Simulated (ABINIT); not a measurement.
# Lattice vibrations of TaC along high-symmetry lines

TaC in the cubic space group Fm3̄m, a = 4.475 Å. The phonons were computed with PBE in ABINIT by density-functional perturbation theory on 4 × 4 × 4 wavevectors (a plane-wave cutoff of 1007 eV and 12 × 12 × 12 k-points), at the computed lattice constants.

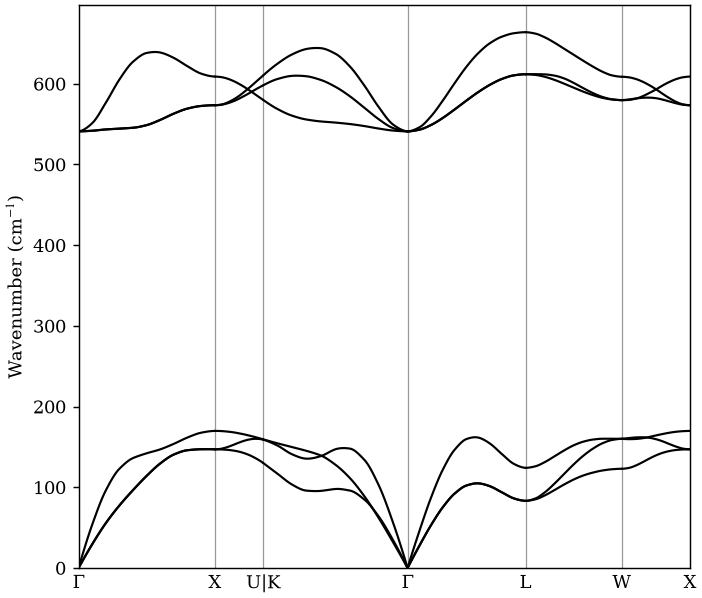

The primitive cell holds two atoms, which makes six branches: three acoustic ones and three optical ones. A gap from 170 to 541 cm⁻¹ parts the acoustic from the optical branches on these lines. Along Γ–X, for example, the two lowest branches coincide: they are the transverse acoustic pair, which reaches 147 cm⁻¹ at X.

| point | frequencies (cm⁻¹) |
| --- | --- |
| Γ | 0.0 (3×), 541 (3×) |
| X | 147 (2×), 170, 573 (2×), 609 |
| U, K | 130, 159, 159, 580, 598, 610 |
| L | 83.1 (2×), 124, 612 (2×), 664 |
| W | 123, 160 (2×), 580 (2×), 609 |

Wall times in the study that this comes from, which may hold more runs than are used here (ABINIT, PBE, TaC, 2 atoms, k-mesh 12×12×12, cutoff 37 Ha), on shared hosts:

| run | q-mesh | hardware | wall time |
| --- | --- | --- | --- |
| single point | – | 16 MPI ranks of Arm Neoverse V2 | 6.8 s |
| phonons by linear response | 4×4×4 | 16 MPI ranks of Arm Neoverse V2 | 32 min |
| phonon dispersion | 4×4×4 | 1 thread of Arm Neoverse V2 | 0.53 s |

Each time is that of one step. Some steps read the files of earlier runs, which need not all be listed here.
